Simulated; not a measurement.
## Si3C4: geometry relaxation (part 1 of 4)

- system: Si3C4 (slab, 7 atoms in the cell)
- method: DFT PBE, scalar-relativistic, plane waves, PAW, PAW set soft_1, spin-polarised

The structure derives from an entry of the Crystallography Open Database. The input holds or restrains some coordinates. Forces given for the steps count only the free coordinates. Figures and captions count atoms from 1; the log counts them from 0 in places.

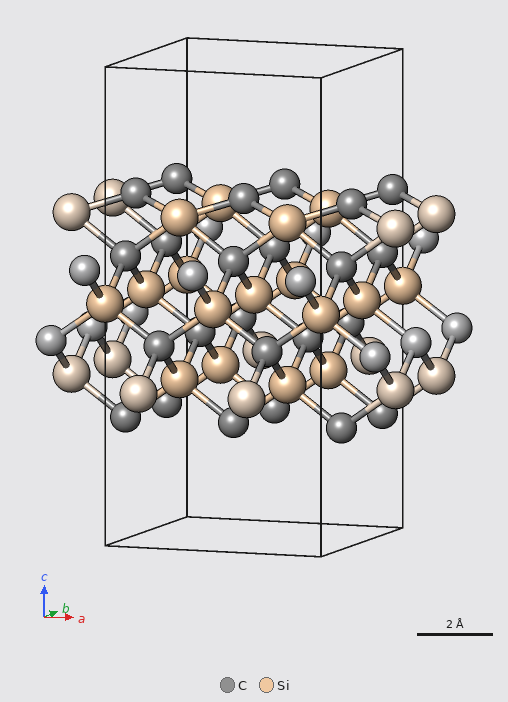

Fig. 1: The input geometry (ball-and-stick view of the 2 × 2 repeat of the cell, with the vacuum cut short, seen slightly off an axis; neighbours outside the cell are drawn fainter). An atom can appear more than once, as a periodic image.

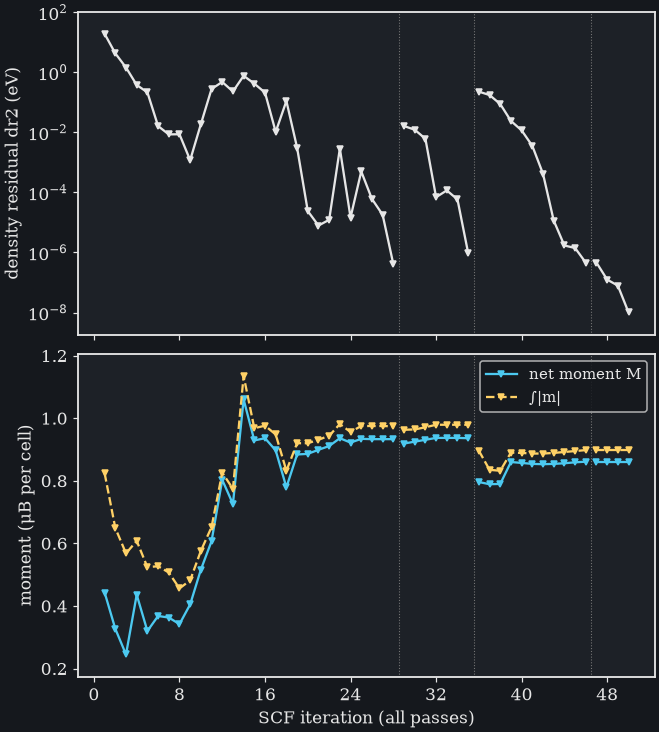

Fig. 2: Convergence of the self-consistent field: density residual dr2 and magnetic moment against the SCF iteration. The dotted lines part the SCF passes of the relaxation: geometry steps, rejected trials and re-solves on a re-selected basis. The passes take 28, 7, 11 and 4 iterations. The net moment goes from 0.4 to 0.9 μB per cell.

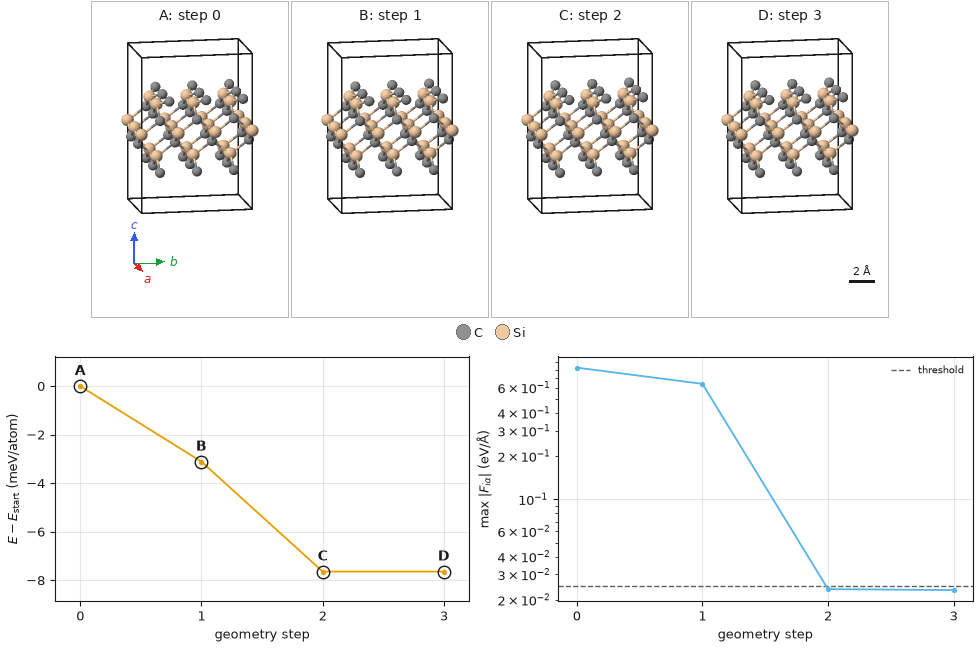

Fig. 3: Frames of the restrained relaxation (ball-and-stick view of the 2 × 3 repeat of the cell, with the vacuum cut short, seen slightly off an axis) above the curves, on which the letters mark them (the first geometry is step 0 here and step 1 in the log).

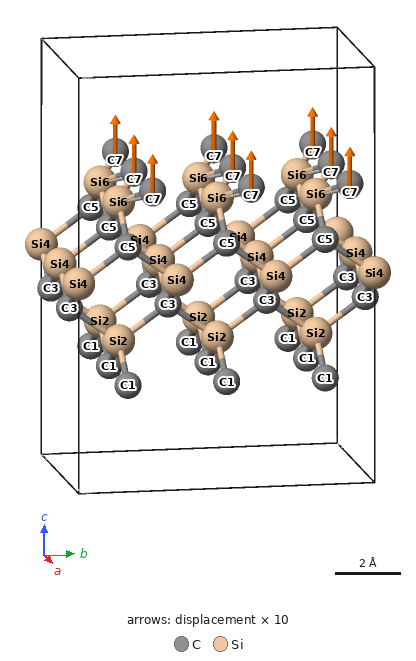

Fig. 4: Start (faint) and end (solid) with the displacements as orange arrows, magnified 10 times (ball-and-stick view of the 2 × 3 repeat of the cell, with the vacuum cut short, seen slightly off an axis). The atom that moves furthest is C7 (0.13 Å). Si stays in place. The lattice vectors keep their values. Distances before and after: Si6–C7 1.800 → 1.840 Å. Among the angles that change: C7–Si6–C7 118.7° → 114.6°, Si6–C7–Si6 118.7° → 114.6°, C5–Si6–C7 57.3° → 60.9°. Over 3 geometry steps the energy falls by 7.6 meV per atom. Largest force component: 0.83 eV/Å at the start, 0.023 eV/Å at the end. (Atoms are counted from 1 in the order of the input.)

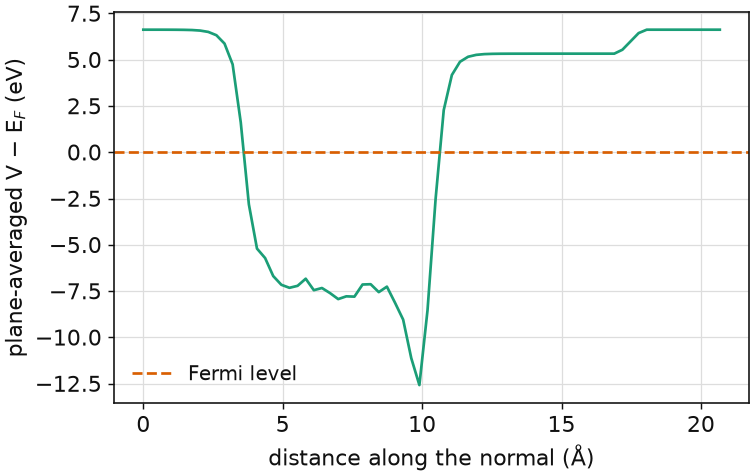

Fig. 5: Plane average of the electrostatic potential energy of an electron across the cell, from the Fermi level. The vacuum level lies 5.33 eV above the Fermi level on the upper side and 6.62 eV on the lower.

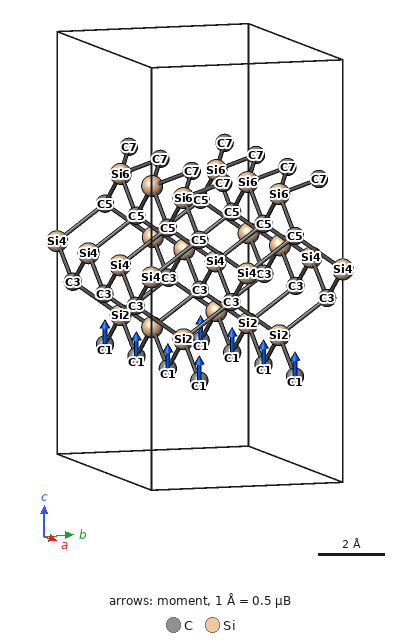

Fig. 6: Magnetic moments of the sites as blue arrows (ball-and-stick view of the 3 × 2 repeat of the cell, with the vacuum cut short, seen slightly off an axis; atoms are numbered from 1 in the order of the input); small moments hardly show. The run is collinear, so the axis drawn is arbitrary. Site moments: C1 (0.40 μB). They are counted near the atoms and needn't add up to the moment of the cell.

The input that produced these results follows, with the program's output.

## Input
```yaml
crystal:
  lattice:
    - [3.0967390168, 0.0, 0.0]
    - [0.0, 3.0967390168, 0.0]
    - [0.0, 0.0, 20.9699133985]
  atoms:
    - { symbol: C, position: [0.0, 0.5, 0.1907494764] }
    - { symbol: Si, position: [0.5, 0.5, 0.2429605923] }
    - { symbol: C, position: [0.5, 0.0, 0.2951717082] }
    - { symbol: Si, position: [0.0, 0.0, 0.3461922397] }
    - { symbol: C, position: [0.0, 0.5, 0.3986724483] }
    - { symbol: Si, position: [0.5, 0.5, 0.4515952555] }
    - { symbol: C, position: [1.0, 0.75, 0.4750952239], spin: 2.0 }
basis:
  ecutwfc: 420
kpoints:
  mp_grid: { grid: [9, 9, 1] }
hamiltonian:
  xc: pbe
  pseudopotentials: { kind: paw, paw: { folder: soft_1 } }
scf:
  occupations: { method: gaussian, width: 0.05 }
output:
  forces: true
  eigenvalues: true
  populations: true
magnetization:
  spin_polarized: true
relax:
  adjacent_minimum: "off"
  f_tol: 0.025
  max_steps: 16
  constraints: [{ sites: [0, 1, 2, 3, 4, 5] }, { sites: [6], fix: xy }]
efield:
  axis: 3
  dipole_correction: true
  ramp_width: 0.04
```

Command:
```bash
dft run input.yaml --threads 1 --pin off --max-ram 3072MiB --backend cpu --events-out ev --progress --plain --runs-dir out
```

## What the program printed
```
Engine: dft, x86_64-unknown-linux-gnu
Pseudopotentials: kind: paw
Pseudopotential: C, paw, valence charge 4, recommended cutoff 420 eV (normal), [file]
Pseudopotential: Si, paw, valence charge 4, recommended cutoff 420 eV (normal), [file]
Functional definition: PBE
  parameter kappa = 0.804
  parameter beta = 0.06672455060314922
  exchange = pbe_x(kappa = kappa, mu = beta*pi^2/3)
  correlation = pbe_c(beta = beta)
Crystal: 7 atoms, lattice volume = 201.097 Å³
Basis set: ecut = 420 eV, 3975 PW (Γ), exchange–correlation on 48×48×288 points (8 copies of the dense FFT grid, shifted against one another)
Bands: 22, of which v1, the nominal top of the filled ones, is band 14 counted from 1 (13 counted from 0)
Symmetry: 2 space group operations
k-points: 25 of 81 (time reversal used)
Non-local potential: C, projectors of the file, l = 0: 2, l = 1: 2, l = 2: 1
Non-local potential: Si, projectors of the file, l = 0: 2, l = 1: 2, l = 2: 1
PAW form: soft (Blöchl's): semilocal exchange-correlation on the pseudo side does not see the compensation charge
PAW one-centre angular grid: C, 110 points (default); XC on 64 Gauss nodes
PAW one-centre angular grid: Si, 110 points (default); XC on 64 Gauss nodes
Initial density: superposition of atomic densities (neutral atoms: chi_scale 0, normalization atom)
Starting moments: Σ|m| = 2 μB on 1 of 7 sites
Initial wavefunctions: pseudopotential atomic-orbital guess
Functional: x = pbe(κ = 0.804, μ = 0.2195149727645171), c = pbe(β = 0.06672455060314922)
```

Run time: the PBE relaxation behind this (7 atoms in its input) took 3.7 min on one thread of Intel Xeon Platinum 8259CL (Skylake/Cascade Lake), with a peak memory of 0.56 GiB. The host was shared with other jobs. The program was a development build.
